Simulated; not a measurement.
# The valence band of EuAgSeF as photoemission sees it, part 3 of 5

Wanted: projected DOS of EuAgSeF, weighted into photoemission and X-ray emission spectra, at several levels of theory.

DFT, PBEsol, plane-wave PAW, default files, scalar-relativistic (the session's first sound run).

So far, absolute magnetization (μB): step 2 (the base run, PBEsol) 14.1; step 3 (with spin–orbit coupling, PBEsol spin-orbit) 14.0.

**4. Antiparallel moments**

This step: DFT, PBEsol+U, plane-wave PAW, default files, scalar-relativistic.

The spectrum can hang on the magnetic order, so an antiparallel start is tried.

Input file input.yaml:

```yaml
crystal:
  lattice:
    - [4.15427, 0.0, 0.0]
    - [0.0, 4.15427, 0.0]
    - [0.0, 0.0, 9.2183]
  atoms:
    - { symbol: Eu, position: [0.0, 0.5, 0.65242], spin: 7.0 }
    - { symbol: Eu, position: [0.5, 0.0, 0.34758], spin: -7.0 }
    - { symbol: Ag, position: [0.5, 0.5, 0.0] }
    - { symbol: Ag, position: [0.0, 0.0, 0.0] }
    - { symbol: Se, position: [0.5, 0.0, 0.8032] }
    - { symbol: Se, position: [0.0, 0.5, 0.1968] }
    - { symbol: F, position: [0.5, 0.5, 0.5] }
    - { symbol: F, position: [0.0, 0.0, 0.5] }
magnetization:
  spin_polarized: true
kpoints:
  mp_grid: { grid: [6, 6, 4] }
  band_path:
    path:
      - [[0.0, 0.0, 0.0], [0.0, 0.5, 0.0], [0.5, 0.5, 0.0], [0.0, 0.0, 0.0], [0.0, 0.0, 0.5], [0.0, 0.5, 0.5], [0.5, 0.5, 0.5], [0.0, 0.0, 0.5]]
      - [[0.0, 0.5, 0.0], [0.0, 0.5, 0.5]]
      - [[0.5, 0.5, 0.0], [0.5, 0.5, 0.5]]
    npoints: 10
scf:
  occupations: { method: fermi_dirac, width: 0.02 }
  n_extra_bands: 20
hamiltonian:
  xc: pbesol
  pseudopotentials: { kind: paw }
  hubbard: [{ species: Eu, l: f, u_eff: 6 }]
output:
  forces: true
  stress: true
  dos:
    projected: true
    de: 0.05
    e_range: [-28, 12]
    nscf_kmesh: { grid: [10, 10, 6] }
  fatbands: true
```

Started as:

```console
$ dft run input.yaml --threads 4 --pin off --max-ram 8192MiB --backend cpu --events-out ev --progress --plain --runs-dir out
```

Numbers of over 12 decimals in the logs are rounded to 6 here.

Output:

```text
[...]
Ag: projections on atomic orbitals take those of the free atom [Ar 3d10] 4s2 4p6 4d10 5s1, of charge +0.00 (hamiltonian.pseudopotentials.projection_atoms); the dataset's partial waves leave at most 1.2e-5 of an orbital's norm unspanned inside its sphere
Se: projections on atomic orbitals take those of the free atom [Ar] 3d10 4s2 4p4, of charge +0.00 (hamiltonian.pseudopotentials.projection_atoms); the dataset's partial waves leave at most 2.3e-6 of an orbital's norm unspanned inside its sphere
F: projections on atomic orbitals take those of the free atom [He] 2s2 2p5, of charge +0.00 (hamiltonian.pseudopotentials.projection_atoms); the dataset's partial waves leave at most 1.6e-8 of an orbital's norm unspanned inside its sphere
[...]
Crystal: 8 atoms, lattice volume = 159.089 Å³
Basis set: ecut = 420 eV, 3071 PW (Γ), exchange–correlation on 60×60×128 points (8 copies of the dense FFT grid, shifted against one another)
Bands: 79, of which v1, the nominal top of the filled ones, is band 59 counted from 1 (58 counted from 0)
Symmetry: 8 space group operations
[...]
k-points: 30 of 144 (time reversal used)
[...]
Starting magnetic order: antiferromagnet; an inversion exchanges its spin sublattices: spin-degenerate at every k-point
[...]
SCF iter   1: F=—  HF=-44972.590272 eV  |F-HF|=—  |Δ(HF+E_count)|=         —  Δρ=2.64e-1 (↑2.64e-1 ↓2.64e-1)  dr2=1.91e3  dr2_m=8.32e-1  M=0.001 μB ∫|m|=13.379 μB  β_m=0.30  ethr=3.10e-3  ⟨swp⟩=9.9  Hψ=24835  notcnv=0  defer=218
[...]
spin=Collinear: Resta preconditioning applied to the charge; magnetization (m = ρ↑ − ρ↓) channel mixes plain (no charge-response kernel on spin).
SCF iter   2: F=—  HF=-44844.020006 eV  |F-HF|=—  |Δ(HF+E_count)|=    1.29e2  Δρ=1.12e-1 (↑1.12e-1 ↓1.12e-1)  dr2=4.65e1  dr2_m=6.35e-1  M=0.001 μB ∫|m|=13.947 μB  β_m=0.28  ethr=3.10e-3  ⟨swp⟩=8.6  Hψ=31147  notcnv=0  defer=4
[...]
SCF iter   1: F=—  HF=-44832.471525 eV  |F-HF|=—  |Δ(HF+E_count)|=         —  Δρ=6.50e-5 (↑6.30e-5 ↓6.50e-5)  dr2=3.28e-5  dr2_m=6.57e-7  M=-0.000 μB ∫|m|=14.168 μB  ethr=2.27e-8  ⟨swp⟩=4.2  Hψ=35216  notcnv=0
iteration 1: the SCF starts in the orbital order of the open f shells that the search before it chose, by its bands or by converging an SCF in each of two, with that order's moments; no other order was found more than 0.2 meV higher (one found slightly lower counts as degenerate)
[...]
SCF iter   2: F=—  HF=-44832.471563 eV  |F-HF|=—  |Δ(HF+E_count)|=   3.76e-5  Δρ=1.38e-4 (↑1.38e-4 ↓1.37e-4)  dr2=1.52e-4  dr2_m=2.11e-6  M=-0.000 μB ∫|m|=14.169 μB  β_m=0.30  ethr=2.27e-8  ⟨swp⟩=3.2  Hψ=10313  notcnv=0  defer=4
[...]
SCF iter   6: F=-44832.471525 eV  HF=-44832.471525 eV  |F-HF|=2.08e-8  |Δ(HF+E_count)|=   4.58e-8  Δρ=2.02e-6 (↑2.02e-6 ↓2.02e-6)  dr2=3.37e-8  dr2_m=2.88e-10  M=0.000 μB ∫|m|=14.168 μB  ethr=8.47e-11  ⟨swp⟩=7.6  Hψ=19426  notcnv=0
SCF 1 converged in 6 iterations: F = -44832.471525 eV  dr2 = 3.37e-8
[...]
SCF converged after 16 iterations (10 of them in the search for the orbital order of the open f shells)
Magnetization: 0.0000 μB (59.0000 up, 59.0000 down)
Absolute magnetization: 14.1671 μB (∫|ρ↑−ρ↓|, with the PAW one-centre terms)
[...]
Per-site moments (μB) at R_I (Å): [(6.748225, 1.034435), (-6.748225, 1.034435), (4.955725880772054e-8, 1.137608), (4.955725949830187e-8, 1.137608), (-0.021053, 1.137608), (0.021053, 1.137608), (1.007578100438658e-7, 1.034435), (1.0075781071489805e-7, 1.034435)]
Free energy (F): -44832.471525 eV
[...]
Internal energy: -44832.471525 eV  (E = F + TS)
E sigma→0 (E₀):  -44832.471525 eV
Fermi energy:    11.585658 eV
[...]
--- Forces (eV/Å), atoms counted from 1 ---
  atom   1  Eu     0.00000000     0.00000000     0.05719856
  atom   2  Eu     0.00000000     0.00000000    -0.05719211
  atom   3  Ag    -0.00000000     0.00000000    -0.00000188
  atom   4  Ag     0.00000000     0.00000000    -0.00000188
  atom   5  Se     0.00000000     0.00000000     0.03009944
  atom   6  Se     0.00000000     0.00000000    -0.03008029
  atom   7  F     -0.00000000     0.00000000     0.00000386
  atom   8  F      0.00000000     0.00000000     0.00000386
  max |Σ_I F_I| component: 2.96e-5 eV/Å
--- Stress (GPa, compression-positive) ---
       -2.118768       0.000000       0.000000
        0.000000      -2.118768       0.000000
        0.000000       0.000000      -1.942118
  P = ⅓ Tr σ = -2.0599 GPa (-20.599 kbar)
--- Band table (eV; the first three rows and the last of 60) ---
  k-point 0 ↑: bands = [... 55 lower, 10.3546, 10.3764, 11.1373, 11.1373, 11.9918, 14.0648, 14.1554, 14.8133, ... 16 higher]
  k-point 1 ↑: bands = [... 55 lower, 10.3405, 10.3637, 11.1374, 11.1374, 12.2917, 14.0106, 14.0163, 14.8204, ... 16 higher]
  k-point 2 ↑: bands = [... 55 lower, 10.3288, 10.3570, 11.1374, 11.1374, 12.6629, 13.7754, 13.9596, 14.8263, ... 16 higher]
  k-point 29 ↓: bands = [... 55 lower, 10.2902, 10.2902, 10.3392, 10.4369, 14.1478, 14.2166, 15.1431, 15.1431, ... 16 higher]
Occupation matrices written to <dir>
```

It took 3.6 min on 4 threads of Arm Neoverse V1, shared host; peak memory 1.9 GiB; 14 min of CPU time.

This step gave:

| Quantity | Value |
| --- | --- |
| free energy | -44832.4715 eV |
| Fermi energy | 11.59 eV |
| absolute magnetization | 14.17 μB |
| site moments | 6.748, -6.748, 4.96e-8, 4.96e-8, -0.02105, 0.02105, 1.01e-7, 1.01e-7 μB |
| pressure | -2.060 GPa |
| gap on the k-mesh | 0.8544 eV |
| zero of energy | valence-band maximum |
| share of occupied states in no projected shell | 0.0041 of the occupied states in the window |
| gap on the path | 0.8544 eV |
| least direct gap on the path | 0.8545 eV |
| valence top on path | 0 eV |

The electronic bands at the labelled points (eV, zero at the valence-band maximum; # counts the bands kept):

| point | up #26 | up #27 | up #28 | up #29 | down #26 | down #27 | down #28 | down #29 |
| --- | --- | --- | --- | --- | --- | --- | --- | --- |
| Γ | -0.78 | -0.76 | 0.00 | 0.00 | -0.78 | -0.76 | 0.00 | 0.00 |
| X | -0.66 | -0.64 | -0.64 | -0.34 | -0.66 | -0.64 | -0.64 | -0.34 |
| M | -0.85 | -0.85 | -0.81 | -0.70 | -0.85 | -0.85 | -0.81 | -0.70 |
| Γ | -0.78 | -0.76 | 0.00 | 0.00 | -0.78 | -0.76 | 0.00 | 0.00 |
| Z | -0.81 | -0.78 | 0.00 | 0.00 | -0.81 | -0.78 | 0.00 | 0.00 |
| R | -0.62 | -0.61 | -0.56 | -0.33 | -0.62 | -0.61 | -0.56 | -0.33 |
| A | -0.85 | -0.85 | -0.80 | -0.70 | -0.85 | -0.85 | -0.80 | -0.70 |
| Z | -0.81 | -0.78 | 0.00 | 0.00 | -0.81 | -0.78 | 0.00 | 0.00 |
| jump to X | -0.66 | -0.64 | -0.64 | -0.34 | -0.66 | -0.64 | -0.64 | -0.34 |
| R | -0.62 | -0.61 | -0.56 | -0.33 | -0.62 | -0.61 | -0.56 | -0.33 |
| jump to M | -0.85 | -0.85 | -0.81 | -0.70 | -0.85 | -0.85 | -0.81 | -0.70 |
| A | -0.85 | -0.85 | -0.80 | -0.70 | -0.85 | -0.85 | -0.80 | -0.70 |

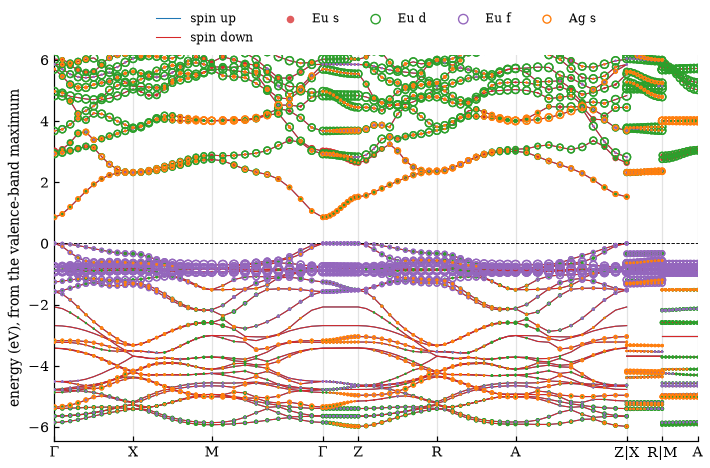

Electronic bands along the path; the two colours are the two spins; dots are coloured as in the legend, and their area grows with the weight.

The DOS has structure finer than the step of the table below, so its rows give means over 2.5 eV, whole bins alone (the curve runs from -25.2 to 9.03 eV). Peaks (eV: height): total -18.27: 30.6, -15.97: 28.6, -4.57: 19.4, -0.87: 74.4; Ag 4d -4.27: 9.99, -3.77: 12.6, -3.47: 9.36, -3.27: 9.45; Eu 4f -0.87: 70.3; F 2p -5.37: 12.7, -4.67: 8.86; Se 4p -4.27: 2.54, -3.77: 2.74, -1.37: 3.94, -0.67: 4.25.

* holds the states left over by the projection beside any projected weight of its own, shared among the starred shells. The DOS by E, zero at the valence-band maximum; means over each step; 7 of 13 lines; values in states/eV/cell:

| E (eV) | total | Ag 4d | Eu 4f | F 2p | Se 4p | Se 4s | Eu 5d |
| --- | --- | --- | --- | --- | --- | --- | --- |
| -22.5 | 1.55 | 4.8e-5 | 0.00442 | 4.1e-4 | 0.00157 | 3.6e-4 | 0.105 |
| -20.0 | 0 | 0 | 0 | 0 | 0 | 0 | 0 |
| -17.5 | 2.47 | 3.6e-4 | 2.9e-4 | 0.0220 | 0.00837 | 0.00438 | 0.00890 |
| -15.0 | 2.33 | 6.4e-4 | 3.6e-4 | 0.0306 | 0.0121 | 0.0116 | 0.0116 |
| -12.5 | 1.60 | 0.0391 | 0.00227 | 7.2e-4 | 0.00621 | 1.29 | 0.105 |
| -10.0 | 0 | 0 | 0 | 0 | 0 | 0 | 0 |
| -7.5 | 0 | 0 | 0 | 0 | 0 | 0 | 0 |
| -5.0 | 10.0 | 3.68 | 0.0766 | 4.25 | 1.10 | 0.0423 | 0.411 |
| -2.5 | 5.96 | 3.71 | 0.265 | 0.0588 | 1.45 | 0.0315 | 0.178 |
| 0.0 | 7.22 | 0.469 | 5.26 | 0.0815 | 1.18 | 0.0123 | 0.129 |
| 2.5 | 1.87 | 0.0358 | 0.00798 | 0.0362 | 0.240 | 0.109 | 0.686 |
| 5.0 | 5.96 | 0.0426 | 0.0302 | 0.142 | 0.342 | 0.0646 | 3.58 |
| 7.5 | 5.46 | 0.0135 | 0.0881 | 0.112 | 0.327 | 0.0201 | 2.30 |

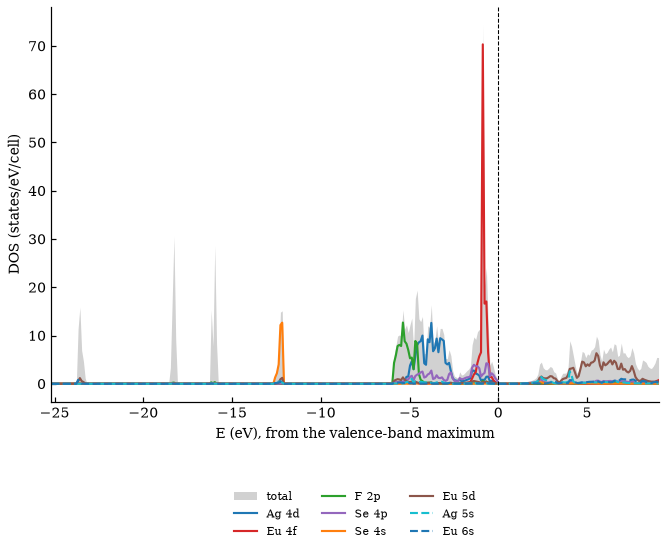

DOS against E.

This run's widths, added to any smearing of the DOS itself: Gaussian 0.3 eV, Lorentzian 0.2 eV plus 0.08 an eV of depth. The intensity by binding energy, zero at the valence-band maximum; values in % of the maximum within 13 eV:

| binding energy (eV) | 21.2 eV | 40.8 eV | 1253.6 eV | 1486.7 eV | 5414.7 eV |
| --- | --- | --- | --- | --- | --- |
| 0 | 12.6 | 7.70 | 8.12 | 8.46 | 13.3 |
| 2 | 27.3 | 20.4 | 10.5 | 11.5 | 24.7 |
| 4 | 87.6 | 96.5 | 31.4 | 35.5 | 78.2 |
| 6 | 34.2 | 22.5 | 3.91 | 4.35 | 10.7 |
| 8 | 2.72 | 2.33 | 0.765 | 0.887 | 3.44 |
| 10 | 1.02 | 1.16 | 0.691 | 0.850 | 5.35 |
| 12 | - | 2.10 | 3.56 | 4.58 | 36.8 |
| 14 | - | 1.78 | 1.68 | 2.20 | 18.4 |
| 16 | - | 9.41 | 8.17 | 10.9 | 96.9 |
| 18 | - | 7.97 | 6.98 | 9.29 | 82.5 |
| 20 | - | 2.03 | 1.89 | 2.47 | 20.3 |
| 22 | - | 0.997 | 1.50 | 1.81 | 9.64 |
| 24 | - | 1.37 | 2.91 | 3.41 | 13.6 |

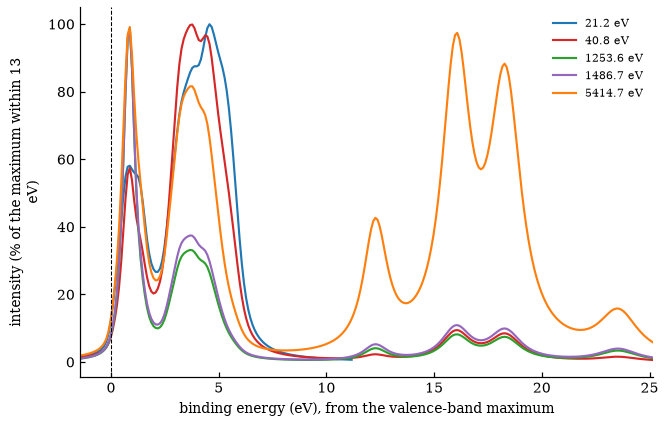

Intensity against binding energy.

Spectra as before, but with a recipe of its own (widths, and in some runs the light), which changes peak heights and what is resolved: Gaussian 0.3 eV, Lorentzian 0.2 eV plus 0.08 times the binding energy, linear light, analyser at 54.7°, Fermi edge at 300 K; some photon energies differ too.

**5. With a Hubbard U**

Semilocal functionals spread d and f electrons too much; a Hubbard U localises them.

input.yaml: that of step 4 with these lines changed.

```diff
@@ -7,3 +7,3 @@
     - { symbol: Eu, position: [0.0, 0.5, 0.65242], spin: 7.0 }
-    - { symbol: Eu, position: [0.5, 0.0, 0.34758], spin: -7.0 }
+    - { symbol: Eu, position: [0.5, 0.0, 0.34758], spin: 7.0 }
     - { symbol: Ag, position: [0.5, 0.5, 0.0] }
```

Output:

```text
[...]
Crystal: 8 atoms, lattice volume = 159.089 Å³
Basis set: ecut = 420 eV, 3071 PW (Γ), exchange–correlation on 60×60×128 points (8 copies of the dense FFT grid, shifted against one another)
Bands: 79, of which v1, the nominal top of the filled ones, is band 59 counted from 1 (58 counted from 0)
Symmetry: 16 space group operations
[...]
k-points: 30 of 144
[...]
SCF iter   1: F=—  HF=-44972.559713 eV  |F-HF|=—  |Δ(HF+E_count)|=         —  Δρ=2.65e-1 (↑2.65e-1 ↓2.64e-1)  dr2=1.92e3  dr2_m=8.83e-1  M=13.512 μB ∫|m|=13.584 μB  β_m=0.30  ethr=3.10e-3  ⟨swp⟩=10.6  Hψ=24890  notcnv=0  defer=196
[...]
SCF iter   6: F=-44832.471318 eV  HF=-44832.471318 eV  |F-HF|=3.38e-8  |Δ(HF+E_count)|=   1.05e-7  Δρ=2.99e-6 (↑2.98e-6 ↓2.99e-6)  dr2=7.27e-8  dr2_m=4.40e-10  M=14.000 μB ∫|m|=14.207 μB  ethr=8.47e-11  ⟨swp⟩=6.6  Hψ=19695  notcnv=0
SCF 1 converged in 6 iterations: F = -44832.471318 eV  dr2 = 7.27e-8
[...]
SCF converged after 20 iterations (14 of them in the search for the orbital order of the open f shells)
Magnetization: 14.0000 μB (66.0000 up, 52.0000 down)
Absolute magnetization: 14.2038 μB (∫|ρ↑−ρ↓|, with the PAW one-centre terms)
[...]
Per-site moments (μB) at R_I (Å): [(6.748090, 1.034435), (6.748090, 1.034435), (-0.00373166, 1.137608), (-0.00373166, 1.137608), (-0.023219, 1.137608), (-0.023219, 1.137608), (-0.00953428, 1.034435), (-0.00953428, 1.034435)]
Free energy (F): -44832.471318 eV
[...]
Internal energy: -44832.471318 eV  (E = F + TS)
E sigma→0 (E₀):  -44832.471318 eV
Fermi energy:    11.567233 eV
[...]
--- Forces (eV/Å), atoms counted from 1 ---
  atom   1  Eu     0.00000000     0.00000000     0.06018877
  atom   2  Eu     0.00000000     0.00000000    -0.06018877
  atom   3  Ag     0.00000000     0.00000000     0.00000000
  atom   4  Ag     0.00000000     0.00000000    -0.00000000
  atom   5  Se     0.00000000     0.00000000     0.02975572
  atom   6  Se     0.00000000     0.00000000    -0.02975572
  atom   7  F      0.00000000     0.00000000    -0.00000000
  atom   8  F      0.00000000     0.00000000    -0.00000000
  max |Σ_I F_I| component: 1.73e-17 eV/Å
--- Stress (GPa, compression-positive) ---
       -2.117208       0.000000       0.000000
        0.000000      -2.117208       0.000000
        0.000000       0.000000      -1.936858
  P = ⅓ Tr σ = -2.0571 GPa (-20.571 kbar)
--- Band table (eV; the first three rows and the last of 60) ---
  k-point 0 ↑: bands = [... 55 lower, 10.2483, 10.2632, 10.2711, 10.2850, 10.2850, 10.3111, 10.4207, 10.4718, ... 16 higher]
  k-point 1 ↑: bands = [... 55 lower, 10.2725, 10.2781, 10.2781, 10.2883, 10.2883, 10.3140, 10.3964, 10.4636, ... 16 higher]
  k-point 2 ↑: bands = [... 55 lower, 10.2740, 10.2908, 10.2908, 10.2924, 10.2924, 10.3168, 10.3820, 10.4561, ... 16 higher]
  k-point 29 ↓: bands = [... 55 lower, 15.2001, 16.6448, 16.6448, 17.3571, 17.3571, 18.5955, 18.5955, 18.7140, ... 16 higher]
Occupation matrices written to <dir>
```

Wall time 2 min (4 threads); peak memory 1.8 GiB.

This step gave:

- free energy: -44832.4713 eV
- Fermi energy: 11.57 eV
- gap by band count: 0.6883 eV
- magnetization: 14.00 μB
- absolute magnetization: 14.20 μB
- site moments: 6.748, 6.748, -0.003732, -0.003732, -0.02322, -0.02322, -0.009534, -0.009534 μB
- symmetry operations: 16
- pressure: -2.057 GPa
- zero of energy: Fermi level
- DOS at the Fermi level: 0 states/eV/cell

Electronic bands along the path, in eV, zero at the Fermi level; # counts the bands kept:

| point | up #34 | up #35 | up #36 | up #37 | down #20 | down #21 | down #22 | down #23 |
| --- | --- | --- | --- | --- | --- | --- | --- | --- |
| Γ | -1.10 | -0.38 | -0.38 | 0.32 | -1.60 | -0.50 | -0.50 | 0.53 |
| X | -0.97 | -0.77 | -0.77 | 1.81 | -1.52 | -1.08 | -1.08 | 1.98 |
| M | -1.20 | -1.14 | -1.14 | 2.25 | -2.58 | -1.93 | -1.93 | 2.53 |
| Γ | -1.10 | -0.38 | -0.38 | 0.32 | -1.60 | -0.50 | -0.50 | 0.53 |
| Z | -1.12 | -0.37 | -0.37 | 1.02 | -1.86 | -0.53 | -0.53 | 1.18 |
| R | -0.90 | -0.75 | -0.75 | 1.86 | -1.42 | -1.07 | -1.07 | 2.00 |
| A | -1.22 | -1.14 | -1.14 | 2.50 | -2.54 | -1.93 | -1.93 | 2.74 |
| Z | -1.12 | -0.37 | -0.37 | 1.02 | -1.86 | -0.53 | -0.53 | 1.18 |
| jump to X | -0.97 | -0.77 | -0.77 | 1.81 | -1.52 | -1.08 | -1.08 | 1.98 |
| R | -0.90 | -0.75 | -0.75 | 1.86 | -1.42 | -1.07 | -1.07 | 2.00 |
| jump to M | -1.20 | -1.14 | -1.14 | 2.25 | -2.58 | -1.93 | -1.93 | 2.53 |
| A | -1.22 | -1.14 | -1.14 | 2.50 | -2.54 | -1.93 | -1.93 | 2.74 |

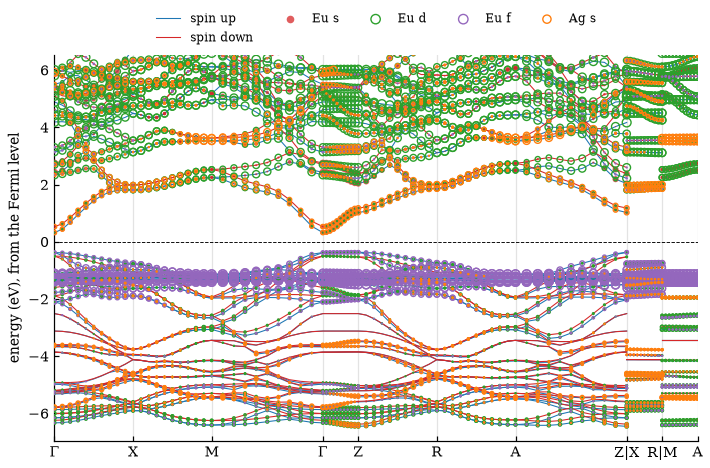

Electronic bands along the path; the two colours are the two spins; dots are coloured as in the legend, and their area grows with the weight.

Side by side:

```csv
quantity,this run,base run,difference
DOS at the Fermi level (states/eV/cell),0,7.6471,-7.65
```

No band crosses the Fermi level on this path.

(Part 3 of 5 ends here.)

[Logs are printed without paths, hosts, clocks, repeated set-up lines and the standing remarks that a program may print on its own settings, such as how far it seeks lower states.]

[Hosts, paths, dates, database ids (printed as entryN), source tags and the programs' standing remarks are cut or masked in the printed files.]

[Maps of the electrostatic potential energy from the program leave out the sawtooth potential of an applied field or a dipole correction, so their vacuum need not be flat; work functions include it.]

[Peak lists hold at most the 14 tallest peaks of each spectrum; further lines can be left out.]
